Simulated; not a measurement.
# C: 7 runs along one coordinate

System: C (P6₃/mmc, 4 atoms in the cell).
Method: Kohn-Sham DFT of a periodic cell, LDA, all-electron LAPW, scalar-relativistic, no spin polarisation.

The 7 runs differ only in the geometry, by an even scaling of the cell at fixed fractional positions. The structure derives from an entry of the Crystallography Open Database.

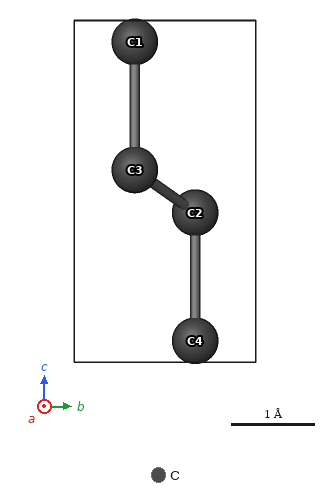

Figure 1. The structure of run 4 (ball-and-stick view of the cell of the calculation, along the a axis; atoms are numbered from 1 in the order of the input). An atom can appear more than once, as a periodic image.

**Input of run 4**
```yaml
crystal:
  lattice:
    - [2.5221, 0.0, 0.0]
    - [-1.26105, 2.1842026709, 0.0]
    - [0.0, 0.0, 4.1186]
  atoms:
    - { symbol: C, position: [0.6666666667, 0.3333333333, 0.9375] }
    - { symbol: C, position: [0.3333333333, 0.6666666667, 0.4375] }
    - { symbol: C, position: [0.6666666667, 0.3333333333, 0.5625] }
    - { symbol: C, position: [0.3333333333, 0.6666666667, 0.0625] }
kpoints:
  mp_grid: { grid: [12, 12, 7] }
scf:
  occupations: { method: fermi_dirac, width: 0.05 }
hamiltonian:
  xc: lda
  pseudopotentials: { kind: all_electron, lapw: { basis_error: 0.002 } }
output:
  forces: true
  stress: true
  eigenvalues: true
```

Command:
```bash
dft run input.yaml --threads 2 --pin off --max-ram 6144MiB --backend cpu --events-out ev --progress --plain --runs-dir out
```

Lattice vectors (Å) and fractional positions of run 4:
```
   2.522100    0.000000    0.000000
  -1.261050    2.184203    0.000000
   0.000000    0.000000    4.118600
C   0.666667  0.333333  0.937500
C   0.333333  0.666667  0.437500
C   0.666667  0.333333  0.562500
C   0.333333  0.666667  0.062500
```

Run 2 differs from it as follows:
```diff
-    - [2.5221, 0.0, 0.0]
-    - [-1.26105, 2.1842026709, 0.0]
-    - [0.0, 0.0, 4.1186]
+    - [2.4880133891, 0.0, 0.0]
+    - [-1.2440066945, 2.1546827999, 0.0]
+    - [0.0, 0.0, 4.0629364197]
```

**Results, with one run withheld**

```tsv
run	volume per atom (Å³)	free energy per atom, from the lowest run given (meV)	pressure (GPa)	gap on the mesh (eV)
1	5.332	10.55	18.09	2.98
2	5.445	?	?	?
3	5.559	0.00	−2.54	3.12
4	5.672	5.01	−11.47	3.18
5	5.786	16.05	−19.59	3.24
6	5.899	32.56	−26.96	3.30
7	6.012	54.06	−33.67	3.35
```

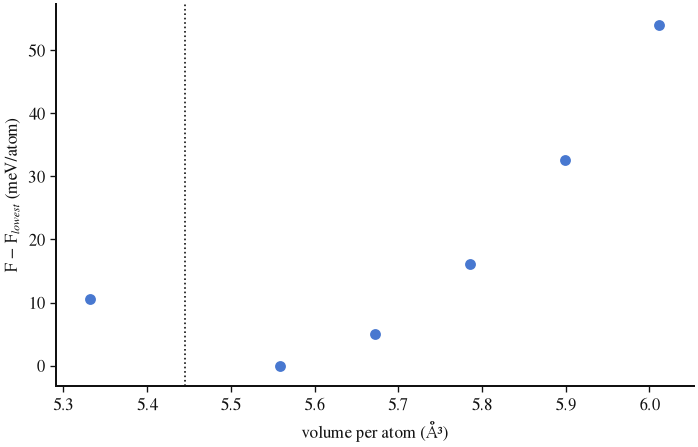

Figure 2. Free energy per atom of the runs given; the dotted line marks run 2.

Estimate the energy of run 2 from the others.

A cubic polynomial in V^(−2/3) (the Birch–Murnaghan form), fitted to the 6 runs given, misses them by at most 0.03 meV per atom. With x = V^(−2/3) − 0.31329 Å⁻², it reads F = 7.3873 − 2335.2 x + 1.8014e+05 x² − 1.5025e+05 x³ (meV per atom). At run 2 it gives 1.67 meV per atom, and the run itself gives 1.63. The slope of the fit gives a pressure −dF/dV of 7.32 GPa there, and the run prints 7.28 GPa. The fit has its minimum at 5.529 Å³ per atom, where V d²F/dV² gives 467 GPa. Cell shape and fractional positions are held, so this is the stiffness under even scaling; the relaxed bulk modulus wasn't computed. The gap on the mesh goes, without turning, from 2.98 eV in run 1 to 3.35 eV in run 7; run 2 has 3.05 eV. These are gaps of this functional on this mesh, which can miss the band edges; they aren't the measured gap.

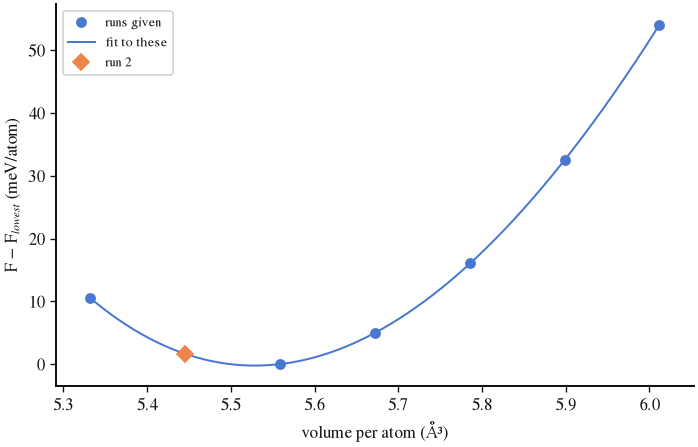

Figure 3. The fit and the withheld run.

**Output, shortened to warnings, some set-up lines, iterations and results (run 2)**
```
Basis set: ecut = 423.8661954542227 eV, 403 PW (Γ), exchange–correlation at level 2
Symmetry: 24 space group operations
k-points: 76 of 1008
Initial density: superposition of atomic densities (chi_scale 0.1, normalization cell)
[...]
SCF iter   1: F=—  HF=-4117.406809 eV  |F-HF|=—  |Δ(HF+E_count)|=         —  Δρ=1.48e-1  dr2=3.44e0  ethr=1.43e-2  ⟨swp⟩=2.1  Hψ=9109  notcnv=0
SCF iter   2: F=—  HF=-4115.882399 eV  |F-HF|=—  |Δ(HF+E_count)|=    1.52e0  Δρ=5.61e-2  dr2=4.56e-1  ethr=1.43e-2  ⟨swp⟩=3.0  Hψ=3399  notcnv=0
SCF iter   3: F=—  HF=-4115.690679 eV  |F-HF|=—  |Δ(HF+E_count)|=   1.92e-1  Δρ=4.17e-3  dr2=9.97e-4  ethr=4.15e-6  ⟨swp⟩=3.0  Hψ=6406  notcnv=0
SCF iter   4: F=—  HF=-4115.690219 eV  |F-HF|=—  |Δ(HF+E_count)|=   4.60e-4  Δρ=3.80e-4  dr2=1.44e-5  ethr=4.15e-6  ⟨swp⟩=2.0  Hψ=2736  notcnv=0
SCF iter   5: F=-4115.690216 eV  HF=-4115.690216 eV  |F-HF|=1.05e-8  |Δ(HF+E_count)|=   2.85e-6  Δρ=2.04e-5  dr2=2.42e-8  ethr=5.98e-8  ⟨swp⟩=3.0  Hψ=3053  notcnv=0
SCF 1 converged in 5 iterations: F = -4115.690216 eV  dr2 = 2.42e-8
SCF converged after 5 iterations
Free energy (F): -4115.690216 eV
Harris-Foulkes:  -4115.690216 eV  (|F-HF|=1.05e-8)
Internal energy: -4115.690216 eV  (E = F + TS)
E sigma→0 (E₀):  -4115.690216 eV
Fermi energy:    15.969506 eV
--- Per-component energies (eV) ---
  E_band       = -1909.478126
  E_kinetic    = 4093.955887
  E_xc         = -559.454074
  E_electrostatic = -7650.192029  (all electrons and nuclei)
  E_smearing   = -0.000000  (= −TS)
  E_closure    = 0.000000  (closes the sum)
  E_atoms      = -4075.241793  (free atoms, spherical and without spin; not in F)
  Σ components = -4115.690216   (vs F -4115.690216, Δ=0.00e0)
  Basis errors (estimates in eV, not in F): energy 1.3e-3 per atom: plane waves 1.3e-3 (7.7e-4 summed), levels above the bands 6.9e-57, relativity 5.3e-9, radial functions 1.2e-5, core shells 0.0e0; eigenvalues (radial functions only) 3.3e-6; not estimated: angular momenta, meshes, grids; target …
--- Forces (eV/Å), atoms counted from 1 ---
  atom   1  C      0.00000000     0.00000000    -0.04463340
  atom   2  C     -0.00000000    -0.00000000    -0.04463340
  atom   3  C      0.00000000     0.00000000     0.04463340
  atom   4  C     -0.00000000    -0.00000000     0.04463340
  max |Σ_I F_I| component: 9.25e-18 eV/Å
--- Stress (GPa, compression-positive) ---
       -2.071937       0.000000      -0.000000
        0.000000      -2.071937      -0.000000
       -0.000000      -0.000000      25.986087
  P = ⅓ Tr σ = 7.2807 GPa (72.807 kbar)
```

Timing: 7 timed runs behind this (LDA single point; inputs of 4 atoms) took 6.1 to 6.2 s of wall time each (median 6.2 s), on 2 threads of Arm Neoverse V1. The hosts were shared, so the times are rough. The program was a development build.
